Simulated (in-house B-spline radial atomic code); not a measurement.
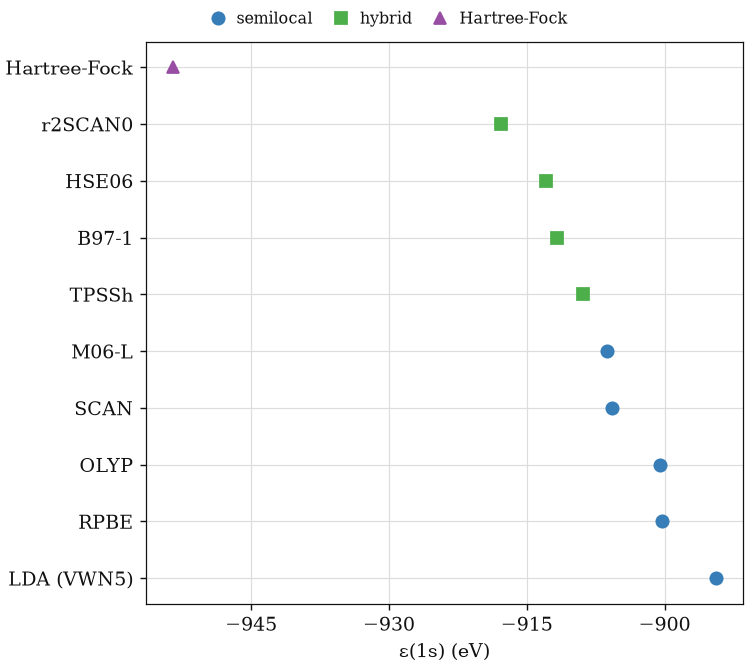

The fluorine ion F⁷⁺ in the configuration 1s2. All runs are non-relativistic, spin-polarised and spherical, computed with an in-house B-spline radial code. Hartree-Fock is the average over the configuration. The plot shows the eigenvalue (eV) of the 1s orbital by 10 methods.

Question: Rank the methods.

Answer: The deepest is Hartree-Fock (−953.5) and the shallowest LDA (VWN5) (−894.4), a spread of 59.1 eV. In order (eV): Hartree-Fock (−953.5), r2SCAN0 (−917.8), HSE06 (−912.9), B97-1 (−911.7), TPSSh (−908.9), M06-L (−906.3), SCAN (−905.7), OLYP (−900.5), RPBE (−900.3), LDA (VWN5) (−894.4). On the whole, exact exchange removes self-interaction and deepens occupied levels.

Run times: 10 timed runs behind this took 0.02 to 0.82 s of wall time each (median 0.04 s), on one thread (processor not recorded).
